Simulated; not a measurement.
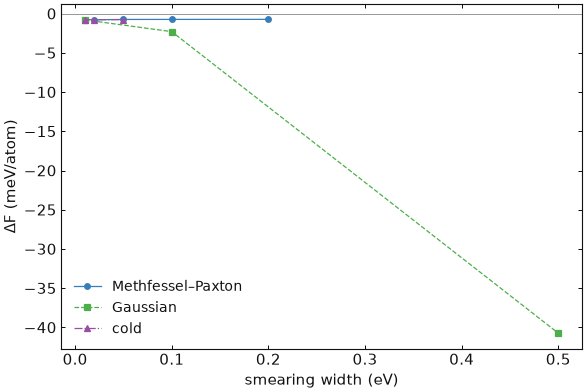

Free energy against smearing width for several smearing schemes.
SnBi₃ (I4/mmm, 4 atoms in the cell); DFT PBEsol, scalar-relativistic, plane waves, PAW; cutoff 420 eV, 12×12×12 k-mesh.
ΔF is counted from the tetrahedron result.

How far does each scheme shift the free energy at its largest width?

Answer. Methfessel–Paxton smearing: within 1 meV/atom of zero at 0.2 eV. Gaussian smearing: −41 meV/atom at 0.5 eV. Cold smearing: within 1 meV/atom of zero at 0.05 eV.

Timing: 11 timed runs behind this (PBEsol single point) needed 21 to 27 s of wall time each (median 22 s), on one thread of Intel Xeon Platinum 8488C (Sapphire Rapids). Shared hosts; development build.
